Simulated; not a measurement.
**BSiH (singlet): RKS PBE0, RPA-PBE over a scan of the distance Si1–H3, 6-31G**

How well do these functionals follow the top wave-function level for BSiH (singlet) over a scan of the distance Si1–H3?

Program: an electronic-structure code, Gaussian basis. Level of theory: 6-31G, all electrons in the functionals, frozen cores in the correlation of double hybrids and RPA. These are calculated values, not measurements.

The runs, in order: RKS PBE0, RPA-PBE, at 1.238 Å; 1.377 Å; 1.516 Å; 1.701 Å; 1.887 Å; 2.055 Å; 2.400 Å; 2.857 Å; 3.254 Å; 4.191 Å; 5.077 Å.

29 further runs of the same task are left out: 12 for a known fault of the program, 13 that didn't finish, 4 set aside as unsound or not needed.

## Step 1: The geometry

The geometry derives from a PBE0/def2-TZVP stationary point (not a proven minimum). One bond is set to the value named and the two fragments are kept rigid.

3 atoms, charge 0, spin multiplicity 1.

Atoms are counted from 1 here; the program's logs count them from 0.

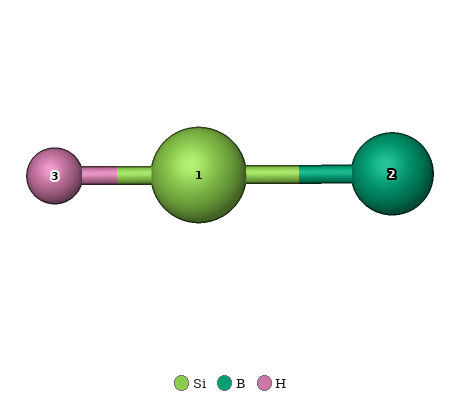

The geometry (silicon green, boron teal, hydrogen pink); atoms are numbered from 1 in the order of the file.

No dispersion term is added.

The geometry shown and the zero of energy belong to the point 1.516 Å. The yardstick, FCI, and other wave-function levels (R restricted, U unrestricted, valence and pair active spaces) come from earlier runs.

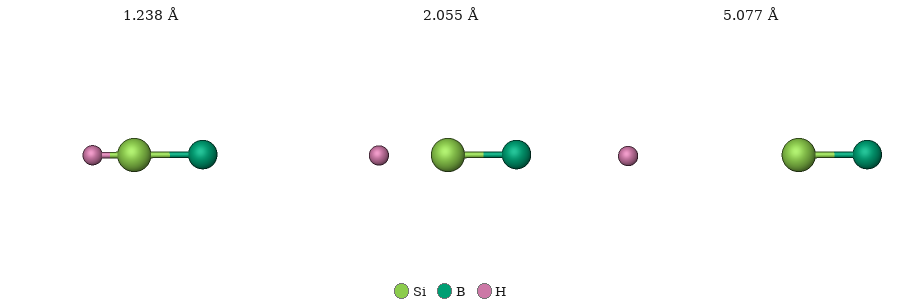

Three points of the scan; sticks are drawn by distance.

## Step 2: RKS PBE0, 1.238 Å

in.yaml reads:

```yaml
crystal:
  periodic: [false, false, false]
  atoms:
    - {symbol: Si, position_ang: [0.000000, 0.000000, 0.266852]}
    - {symbol: B, position_ang: [0.000000, 0.000000, -1.771704]}
    - {symbol: H, position_ang: [0.000000, 0.000000, 1.504852]}
basis:
  gaussian: {orbitals: 6-31G}
hamiltonian: {xc: {name: PBE0}}
```

On the command line:

```console
$ dft run in.yaml --threads 1 --pin off --events-out ev --progress --plain --max-ram 2393MiB
```

Output:

```text
Functional definition: PBE0
  name "PBE0"
  cite "Adamo & Barone, J. Chem. Phys. 110, 6158 (1999) doi:10.1063/1.478522"
  cite "Perdew, Burke & Ernzerhof, Phys. Rev. Lett. 77, 3865 (1996) doi:10.1103/PhysRevLett.77.3865"
  parent pbe
  parameter a = 0.25
  parameter kappa = 0.804
  parameter beta = 0.06672455060314922
  exchange = (1 - a)*pbe_x(kappa = kappa, mu = beta*pi^2/3) + a*exact_x
  correlation = pbe_c(beta = beta)
298 factors; integrals over basis functions are off by at most 1.2e-4 eV
mean field evaluation 1: about -8556.2888 eV, gradient 5.7e0 eV
mean field evaluation 2: about -8556.2885 eV, gradient 5.4e0 eV
mean field evaluation 4: about -8556.4389 eV, gradient 1.1e-1 eV
mean field evaluation 8: about -8556.4369 eV, gradient 4.7e-3 eV
mean field evaluation 16: about -8556.4413 eV, gradient 1.3e-2 eV
mean field -8556.43691709 eV, -314.4432569419 hartree, gradient 2.5e-5 eV, S^2 0.000000; 1 other end points of the search recorded, 0 dependent functions left out
reference -8556.43693825 eV, -314.4432577193 hartree; 10, 10 occupied and 14, 14 virtual orbitals, 298 factors
Total energy: -8556.43693825 eV, -314.4432577193 hartree
```

Wall time 0.42 s (1 thread of Arm Neoverse V2, shared host).

## Step 3: RKS PBE0, 1.377 Å

in.yaml reads:

```yaml
crystal:
  periodic: [false, false, false]
  atoms:
    - {symbol: Si, position_ang: [0.000000, 0.000000, 0.220519]}
    - {symbol: B, position_ang: [0.000000, 0.000000, -1.818037]}
    - {symbol: H, position_ang: [0.000000, 0.000000, 1.597519]}
basis:
  gaussian: {orbitals: 6-31G}
hamiltonian: {xc: {name: PBE0}}
```

Same command.

Output:

```text
Functional definition: PBE0
  name "PBE0"
  cite "Adamo & Barone, J. Chem. Phys. 110, 6158 (1999) doi:10.1063/1.478522"
  cite "Perdew, Burke & Ernzerhof, Phys. Rev. Lett. 77, 3865 (1996) doi:10.1103/PhysRevLett.77.3865"
  parent pbe
  parameter a = 0.25
  parameter kappa = 0.804
  parameter beta = 0.06672455060314922
  exchange = (1 - a)*pbe_x(kappa = kappa, mu = beta*pi^2/3) + a*exact_x
  correlation = pbe_c(beta = beta)
298 factors; integrals over basis functions are off by at most 1.6e-4 eV
mean field evaluation 1: about -8557.1024 eV, gradient 5.4e0 eV
mean field evaluation 2: about -8557.0183 eV, gradient 6.5e0 eV
mean field evaluation 4: about -8557.2418 eV, gradient 1.0e-1 eV
mean field evaluation 8: about -8557.2402 eV, gradient 7.7e-3 eV
mean field evaluation 16: about -8557.2444 eV, gradient 1.6e-2 eV
mean field -8557.24022582 eV, -314.4727779930 hartree, gradient 1.6e-5 eV, S^2 0.000000; 1 other end points of the search recorded, 0 dependent functions left out
reference -8557.24024715 eV, -314.4727787769 hartree; 10, 10 occupied and 14, 14 virtual orbitals, 298 factors
Total energy: -8557.24024715 eV, -314.4727787769 hartree
```

Run time: 0.42 s. Hardware: 1 thread of Arm Neoverse V2, shared host.

## Step 4: RKS PBE0, 1.516 Å

in.yaml reads:

```yaml
crystal:
  periodic: [false, false, false]
  atoms:
    - {symbol: Si, position_ang: [0.000000, 0.000000, 0.174230]}
    - {symbol: B, position_ang: [0.000000, 0.000000, -1.864326]}
    - {symbol: H, position_ang: [0.000000, 0.000000, 1.690095]}
basis:
  gaussian: {orbitals: 6-31G}
hamiltonian: {xc: {name: PBE0}}
```

Launched as before.

Output:

```text
Functional definition: PBE0
  name "PBE0"
  cite "Adamo & Barone, J. Chem. Phys. 110, 6158 (1999) doi:10.1063/1.478522"
  cite "Perdew, Burke & Ernzerhof, Phys. Rev. Lett. 77, 3865 (1996) doi:10.1103/PhysRevLett.77.3865"
  parent pbe
  parameter a = 0.25
  parameter kappa = 0.804
  parameter beta = 0.06672455060314922
  exchange = (1 - a)*pbe_x(kappa = kappa, mu = beta*pi^2/3) + a*exact_x
  correlation = pbe_c(beta = beta)
298 factors; integrals over basis functions are off by at most 1.9e-4 eV
mean field evaluation 1: about -8557.3459 eV, gradient 5.1e0 eV
mean field evaluation 2: about -8557.2059 eV, gradient 7.1e0 eV
mean field evaluation 4: about -8557.4729 eV, gradient 1.1e-1 eV
mean field evaluation 8: about -8557.4718 eV, gradient 1.3e-2 eV
mean field evaluation 16: about -8557.4759 eV, gradient 1.9e-2 eV
mean field -8557.47182370 eV, -314.4812890582 hartree, gradient 1.1e-5 eV, S^2 0.000000; 1 other end points of the search recorded, 0 dependent functions left out
reference -8557.47184534 eV, -314.4812898537 hartree; 10, 10 occupied and 14, 14 virtual orbitals, 298 factors
Total energy: -8557.47184534 eV, -314.4812898537 hartree
```

It took 0.42 s on 1 thread of Arm Neoverse V2, shared host.

## Step 5: RKS PBE0, 1.701 Å

in.yaml reads:

```yaml
crystal:
  periodic: [false, false, false]
  atoms:
    - {symbol: Si, position_ang: [0.000000, 0.000000, 0.112519]}
    - {symbol: B, position_ang: [0.000000, 0.000000, -1.926037]}
    - {symbol: H, position_ang: [0.000000, 0.000000, 1.813519]}
basis:
  gaussian: {orbitals: 6-31G}
hamiltonian: {xc: {name: PBE0}}
```

Launched as before.

Output:

```text
Functional definition: PBE0
  name "PBE0"
  cite "Adamo & Barone, J. Chem. Phys. 110, 6158 (1999) doi:10.1063/1.478522"
  cite "Perdew, Burke & Ernzerhof, Phys. Rev. Lett. 77, 3865 (1996) doi:10.1103/PhysRevLett.77.3865"
  parent pbe
  parameter a = 0.25
  parameter kappa = 0.804
  parameter beta = 0.06672455060314922
  exchange = (1 - a)*pbe_x(kappa = kappa, mu = beta*pi^2/3) + a*exact_x
  correlation = pbe_c(beta = beta)
298 factors; integrals over basis functions are off by at most 1.9e-4 eV
mean field evaluation 1: about -8557.2216 eV, gradient 4.6e0 eV
mean field evaluation 2: about -8557.0791 eV, gradient 6.9e0 eV
mean field evaluation 4: about -8557.3244 eV, gradient 2.1e-1 eV
mean field evaluation 8: about -8557.3237 eV, gradient 1.3e-2 eV
mean field evaluation 16: about -8557.3237 eV, gradient 3.9e-2 eV
mean field -8557.32373166 eV, -314.4758467760 hartree, gradient 5.8e-5 eV, S^2 0.000000; 1 other end points of the search recorded, 0 dependent functions left out
reference -8557.32375307 eV, -314.4758475629 hartree; 10, 10 occupied and 14, 14 virtual orbitals, 298 factors
Total energy: -8557.32375307 eV, -314.4758475629 hartree
```

Wall time 0.42 s (1 thread of Arm Neoverse V2, shared host).

From 1.516 Å: +14.3 kJ/mol.

## Step 6: RKS PBE0, 1.887 Å

in.yaml reads:

```yaml
crystal:
  periodic: [false, false, false]
  atoms:
    - {symbol: Si, position_ang: [0.000000, 0.000000, 0.050519]}
    - {symbol: B, position_ang: [0.000000, 0.000000, -1.988037]}
    - {symbol: H, position_ang: [0.000000, 0.000000, 1.937519]}
basis:
  gaussian: {orbitals: 6-31G}
hamiltonian: {xc: {name: PBE0}}
```

The command is unchanged.

Output:

```text
Functional definition: PBE0
  name "PBE0"
  cite "Adamo & Barone, J. Chem. Phys. 110, 6158 (1999) doi:10.1063/1.478522"
  cite "Perdew, Burke & Ernzerhof, Phys. Rev. Lett. 77, 3865 (1996) doi:10.1103/PhysRevLett.77.3865"
  parent pbe
  parameter a = 0.25
  parameter kappa = 0.804
  parameter beta = 0.06672455060314922
  exchange = (1 - a)*pbe_x(kappa = kappa, mu = beta*pi^2/3) + a*exact_x
  correlation = pbe_c(beta = beta)
298 factors; integrals over basis functions are off by at most 1.6e-4 eV
mean field evaluation 1: about -8556.8632 eV, gradient 3.9e0 eV
mean field evaluation 2: about -8556.8139 eV, gradient 5.1e0 eV
mean field evaluation 4: about -8556.9419 eV, gradient 3.8e-1 eV
mean field evaluation 8: about -8556.9423 eV, gradient 1.1e-2 eV
mean field evaluation 16: about -8556.9461 eV, gradient 2.8e-2 eV
mean field -8556.94225866 eV, -314.4618279019 hartree, gradient 7.4e-6 eV, S^2 0.000000; 1 other end points of the search recorded, 0 dependent functions left out
reference -8556.94227991 eV, -314.4618286828 hartree; 10, 10 occupied and 14, 14 virtual orbitals, 298 factors
Total energy: -8556.94227991 eV, -314.4618286828 hartree
```

It took 0.42 s on 1 thread of Arm Neoverse V2, shared host.

From 1.516 Å: +51.1 kJ/mol.

## Step 7: RKS PBE0, 2.055 Å

in.yaml reads:

```yaml
crystal:
  periodic: [false, false, false]
  atoms:
    - {symbol: Si, position_ang: [0.000000, 0.000000, 0.005481]}
    - {symbol: B, position_ang: [0.000000, 0.000000, 2.044037]}
    - {symbol: H, position_ang: [0.000000, 0.000000, -2.049519]}
basis:
  gaussian: {orbitals: 6-31G}
hamiltonian: {xc: {name: PBE0}}
```

Launched as before.

Output:

```text
Functional definition: PBE0
  name "PBE0"
  cite "Adamo & Barone, J. Chem. Phys. 110, 6158 (1999) doi:10.1063/1.478522"
  cite "Perdew, Burke & Ernzerhof, Phys. Rev. Lett. 77, 3865 (1996) doi:10.1103/PhysRevLett.77.3865"
  parent pbe
  parameter a = 0.25
  parameter kappa = 0.804
  parameter beta = 0.06672455060314922
  exchange = (1 - a)*pbe_x(kappa = kappa, mu = beta*pi^2/3) + a*exact_x
  correlation = pbe_c(beta = beta)
298 factors; integrals over basis functions are off by at most 1.7e-4 eV
mean field evaluation 1: about -8556.4533 eV, gradient 3.6e0 eV
mean field evaluation 2: about -8556.4790 eV, gradient 3.1e0 eV
mean field evaluation 4: about -8556.5294 eV, gradient 7.3e-1 eV
mean field evaluation 8: about -8556.5316 eV, gradient 2.0e-3 eV
mean field evaluation 16: about -8556.5316 eV, gradient 4.2e-2 eV
mean field -8556.53163827 eV, -314.4467378809 hartree, gradient 3.1e-5 eV, S^2 0.000000; 1 other end points of the search recorded, 0 dependent functions left out
reference -8556.53165962 eV, -314.4467386654 hartree; 10, 10 occupied and 14, 14 virtual orbitals, 298 factors
Total energy: -8556.53165962 eV, -314.4467386654 hartree
```

It took 0.42 s on 1 thread of Arm Neoverse V2, shared host.

From 1.516 Å: +90.7 kJ/mol.

## Step 8: RKS PBE0, 2.400 Å

in.yaml reads:

```yaml
crystal:
  periodic: [false, false, false]
  atoms:
    - {symbol: Si, position_ang: [0.000000, 0.000000, -0.120481]}
    - {symbol: B, position_ang: [0.000000, 0.000000, -2.159037]}
    - {symbol: H, position_ang: [0.000000, 0.000000, 2.279519]}
basis:
  gaussian: {orbitals: 6-31G}
hamiltonian: {xc: {name: PBE0}}
```

Launched as before.

Output:

```text
Functional definition: PBE0
  name "PBE0"
  cite "Adamo & Barone, J. Chem. Phys. 110, 6158 (1999) doi:10.1063/1.478522"
  cite "Perdew, Burke & Ernzerhof, Phys. Rev. Lett. 77, 3865 (1996) doi:10.1103/PhysRevLett.77.3865"
  parent pbe
  parameter a = 0.25
  parameter kappa = 0.804
  parameter beta = 0.06672455060314922
  exchange = (1 - a)*pbe_x(kappa = kappa, mu = beta*pi^2/3) + a*exact_x
  correlation = pbe_c(beta = beta)
298 factors; integrals over basis functions are off by at most 1.2e-4 eV
mean field evaluation 1: about -8555.4572 eV, gradient 5.6e0 eV
mean field evaluation 2: about -8554.0741 eV, gradient 1.5e1 eV
mean field evaluation 4: about -8555.6906 eV, gradient 1.2e0 eV
mean field evaluation 8: about -8555.6978 eV, gradient 3.5e-3 eV
mean field evaluation 16: about -8555.6978 eV, gradient 4.5e-2 eV
mean field -8555.69782395 eV, -314.4160957698 hartree, gradient 4.2e-5 eV, S^2 0.000000; 1 other end points of the search recorded, 0 dependent functions left out
reference -8555.69784489 eV, -314.4160965396 hartree; 10, 10 occupied and 14, 14 virtual orbitals, 298 factors
Total energy: -8555.69784489 eV, -314.4160965396 hartree
```

It took 0.42 s on 1 thread of Arm Neoverse V2, shared host.

From 1.516 Å: +171.2 kJ/mol.

## Step 9: RKS PBE0, 2.857 Å

in.yaml reads:

```yaml
crystal:
  periodic: [false, false, false]
  atoms:
    - {symbol: Si, position_ang: [0.000000, 0.000000, -0.272815]}
    - {symbol: B, position_ang: [0.000000, 0.000000, -2.311371]}
    - {symbol: H, position_ang: [0.000000, 0.000000, 2.584185]}
basis:
  gaussian: {orbitals: 6-31G}
hamiltonian: {xc: {name: PBE0}}
```

Launched as before.

Output:

```text
Functional definition: PBE0
  name "PBE0"
  cite "Adamo & Barone, J. Chem. Phys. 110, 6158 (1999) doi:10.1063/1.478522"
  cite "Perdew, Burke & Ernzerhof, Phys. Rev. Lett. 77, 3865 (1996) doi:10.1103/PhysRevLett.77.3865"
  parent pbe
  parameter a = 0.25
  parameter kappa = 0.804
  parameter beta = 0.06672455060314922
  exchange = (1 - a)*pbe_x(kappa = kappa, mu = beta*pi^2/3) + a*exact_x
  correlation = pbe_c(beta = beta)
298 factors; integrals over basis functions are off by at most 1.0e-4 eV
mean field evaluation 1: about -8553.7593 eV, gradient 1.2e1 eV
mean field evaluation 2: about -8544.1199 eV, gradient 3.5e1 eV
mean field evaluation 4: about -8554.7438 eV, gradient 3.2e0 eV
mean field evaluation 8: about -8554.7944 eV, gradient 3.6e-1 eV
mean field evaluation 16: about -8554.7954 eV, gradient 2.3e-5 eV
mean field -8554.79537035 eV, -314.3829312119 hartree, gradient 2.3e-5 eV, S^2 0.000000; 3 other end points of the search recorded, 0 dependent functions left out
reference -8554.79539164 eV, -314.3829319941 hartree; 10, 10 occupied and 14, 14 virtual orbitals, 298 factors
Total energy: -8554.79539164 eV, -314.3829319941 hartree
```

Run time: 0.45 s. Hardware: 1 thread of Arm Neoverse V2, shared host.

From 1.516 Å: +258.2 kJ/mol.

## Step 10: RKS PBE0, 3.254 Å

in.yaml reads:

```yaml
crystal:
  periodic: [false, false, false]
  atoms:
    - {symbol: Si, position_ang: [0.000000, 0.000000, -0.405148]}
    - {symbol: B, position_ang: [0.000000, 0.000000, -2.443704]}
    - {symbol: H, position_ang: [0.000000, 0.000000, 2.848852]}
basis:
  gaussian: {orbitals: 6-31G}
hamiltonian: {xc: {name: PBE0}}
```

Launched as before.

Output, shortened:

```text
Functional definition: PBE0
  name "PBE0"
  cite "Adamo & Barone, J. Chem. Phys. 110, 6158 (1999) doi:10.1063/1.478522"
  cite "Perdew, Burke & Ernzerhof, Phys. Rev. Lett. 77, 3865 (1996) doi:10.1103/PhysRevLett.77.3865"
  parent pbe
[...]
298 factors; integrals over basis functions are off by at most 1.9e-4 eV
[...]
mean field -8554.22870671 eV, -314.3621067072 hartree, gradient 3.2e-5 eV, S^2 0.000000; 6 other end points of the search recorded, 0 dependent functions left out
reference -8554.22872889 eV, -314.3621075222 hartree; 10, 10 occupied and 14, 14 virtual orbitals, 298 factors
Total energy: -8554.22872889 eV, -314.3621075222 hartree
```

Run time: 0.9 s. Hardware: 1 thread of Arm Neoverse V2, shared host.

From 1.516 Å: +312.9 kJ/mol.

## Step 11: RKS PBE0, 4.191 Å

in.yaml reads:

```yaml
crystal:
  periodic: [false, false, false]
  atoms:
    - {symbol: Si, position_ang: [0.000000, 0.000000, -0.717481]}
    - {symbol: B, position_ang: [0.000000, 0.000000, -2.756037]}
    - {symbol: H, position_ang: [0.000000, 0.000000, 3.473519]}
basis:
  gaussian: {orbitals: 6-31G}
hamiltonian: {xc: {name: PBE0}}
```

Launched as before.

Output, shortened:

```text
Functional definition: PBE0
  name "PBE0"
  cite "Adamo & Barone, J. Chem. Phys. 110, 6158 (1999) doi:10.1063/1.478522"
  cite "Perdew, Burke & Ernzerhof, Phys. Rev. Lett. 77, 3865 (1996) doi:10.1103/PhysRevLett.77.3865"
  parent pbe
[...]
299 factors; integrals over basis functions are off by at most 1.0e-4 eV
[...]
mean field -8553.47569644 eV, -314.3344340902 hartree, gradient 4.2e-6 eV, S^2 0.000000; 3 other end points of the search recorded, 0 dependent functions left out
reference -8553.47571949 eV, -314.3344349372 hartree; 10, 10 occupied and 14, 14 virtual orbitals, 299 factors
Total energy: -8553.47571949 eV, -314.3344349372 hartree
```

Wall time 0.72 s (1 thread of Arm Neoverse V2, shared host).

From 1.516 Å: +385.6 kJ/mol.

## Step 12: RKS PBE0, 5.077 Å

in.yaml reads:

```yaml
crystal:
  periodic: [false, false, false]
  atoms:
    - {symbol: Si, position_ang: [0.000000, 0.000000, -1.012815]}
    - {symbol: B, position_ang: [0.000000, 0.000000, -3.051371]}
    - {symbol: H, position_ang: [0.000000, 0.000000, 4.064185]}
basis:
  gaussian: {orbitals: 6-31G}
hamiltonian: {xc: {name: PBE0}}
```

The command is unchanged.

Output, shortened:

```text
Functional definition: PBE0
  name "PBE0"
  cite "Adamo & Barone, J. Chem. Phys. 110, 6158 (1999) doi:10.1063/1.478522"
  cite "Perdew, Burke & Ernzerhof, Phys. Rev. Lett. 77, 3865 (1996) doi:10.1103/PhysRevLett.77.3865"
  parent pbe
[...]
298 factors; integrals over basis functions are off by at most 1.9e-4 eV
[...]
mean field -8553.20311556 eV, -314.3244169275 hartree, gradient 8.9e-6 eV, S^2 0.000000; 6 other end points of the search recorded, 0 dependent functions left out
reference -8553.20313972 eV, -314.3244178155 hartree; 10, 10 occupied and 14, 14 virtual orbitals, 298 factors
Total energy: -8553.20313972 eV, -314.3244178155 hartree
```

Wall time 1.1 s (1 thread of Arm Neoverse V2, shared host).

From 1.516 Å: +411.9 kJ/mol.

## Step 13: RPA-PBE, 1.238 Å

in.yaml reads:

```yaml
crystal:
  periodic: [false, false, false]
  atoms:
    - {symbol: Si, position_ang: [0.000000, 0.000000, 0.266852]}
    - {symbol: B, position_ang: [0.000000, 0.000000, -1.771704]}
    - {symbol: H, position_ang: [0.000000, 0.000000, 1.504852]}
basis:
  gaussian: {orbitals: 6-31G}
magnetization: {spin_polarized: true, initial_magnetization: 0}
hamiltonian: {xc: {name: PBE}}
correlation: {method: rpa, electrons: outside_noble_gas}
```

Same command.

Output, shortened:

```text
Functional definition: PBE
  name "PBE"
  cite "Perdew, Burke & Ernzerhof, Phys. Rev. Lett. 77, 3865 (1996) doi:10.1103/PhysRevLett.77.3865"
  parent pbe
[...]
298 factors; integrals over basis functions are off by at most 1.2e-4 eV
[...]
mean field -8556.40846065 eV, -314.4422111869 hartree, gradient 1.1e-6 eV, S^2 1.000001; 22 other end points of the search recorded, 0 dependent functions left out
6 core orbitals not correlated: weight in the atoms' cores, before any rotation towards them, 1.000 or more for the frozen orbitals, at most 0.000 for the correlated occupied ones
reference -8541.02602573 eV, -313.8769171303 hartree; 4, 4 occupied and 14, 14 virtual orbitals, 298 factors
Total energy: -8546.28475462 eV, -314.0701718526 hartree
```

It took 6.5 s on 1 thread of Arm Neoverse V2, shared host.

From the report: ⟨S²⟩ of the determinant 1.000 (pure singlet: 0.00). The determinant is far from a pure spin state, so its energy mixes those of several spin states (harmless only where they are near-degenerate, as at dissociation).

## Step 14: RPA-PBE, 1.377 Å

in.yaml reads:

```yaml
crystal:
  periodic: [false, false, false]
  atoms:
    - {symbol: Si, position_ang: [0.000000, 0.000000, 0.220519]}
    - {symbol: B, position_ang: [0.000000, 0.000000, -1.818037]}
    - {symbol: H, position_ang: [0.000000, 0.000000, 1.597519]}
basis:
  gaussian: {orbitals: 6-31G}
magnetization: {spin_polarized: true, initial_magnetization: 0}
hamiltonian: {xc: {name: PBE}}
correlation: {method: rpa, electrons: outside_noble_gas}
```

Launched as before.

Output, shortened:

```text
Functional definition: PBE
  name "PBE"
  cite "Perdew, Burke & Ernzerhof, Phys. Rev. Lett. 77, 3865 (1996) doi:10.1103/PhysRevLett.77.3865"
  parent pbe
[...]
298 factors; integrals over basis functions are off by at most 1.6e-4 eV
[...]
mean field -8557.24184992 eV, -314.4728376777 hartree, gradient 8.1e-7 eV, S^2 1.000001; 17 other end points of the search recorded, 0 dependent functions left out
6 core orbitals not correlated: weight in the atoms' cores, before any rotation towards them, 1.000 or more for the frozen orbitals, at most 0.000 for the correlated occupied ones
reference -8541.73245222 eV, -313.9028778250 hartree; 4, 4 occupied and 14, 14 virtual orbitals, 298 factors
Total energy: -8547.12104521 eV, -314.1009049646 hartree
```

Wall time 5.5 s (1 thread of Arm Neoverse V2, shared host).

From the report: ⟨S²⟩ of the determinant 1.000 (pure singlet: 0.00). The determinant is far from a pure spin state, so its energy mixes those of several spin states (harmless only where they are near-degenerate, as at dissociation).

## Step 15: RPA-PBE, 1.516 Å

in.yaml reads:

```yaml
crystal:
  periodic: [false, false, false]
  atoms:
    - {symbol: Si, position_ang: [0.000000, 0.000000, 0.174230]}
    - {symbol: B, position_ang: [0.000000, 0.000000, -1.864326]}
    - {symbol: H, position_ang: [0.000000, 0.000000, 1.690095]}
basis:
  gaussian: {orbitals: 6-31G}
magnetization: {spin_polarized: true, initial_magnetization: 0}
hamiltonian: {xc: {name: PBE}}
correlation: {method: rpa, electrons: outside_noble_gas}
```

Launched as before.

Output, shortened:

```text
Functional definition: PBE
  name "PBE"
  cite "Perdew, Burke & Ernzerhof, Phys. Rev. Lett. 77, 3865 (1996) doi:10.1103/PhysRevLett.77.3865"
  parent pbe
[...]
298 factors; integrals over basis functions are off by at most 1.9e-4 eV
[...]
mean field -8557.51171978 eV, -314.4827552123 hartree, gradient 7.7e-7 eV, S^2 1.000001; 17 other end points of the search recorded, 0 dependent functions left out
6 core orbitals not correlated: weight in the atoms' cores, before any rotation towards them, 1.000 or more for the frozen orbitals, at most 0.000 for the correlated occupied ones
reference -8541.84701473 eV, -313.9070879195 hartree; 4, 4 occupied and 14, 14 virtual orbitals, 298 factors
Total energy: -8547.39602675 eV, -314.1110103500 hartree
```

It took 5.5 s on 1 thread of Arm Neoverse V2, shared host.

From the report: ⟨S²⟩ of the determinant 1.000 (pure singlet: 0.00). The determinant is far from a pure spin state, so its energy mixes those of several spin states (harmless only where they are near-degenerate, as at dissociation).

(Continued in part 2 of 2.)
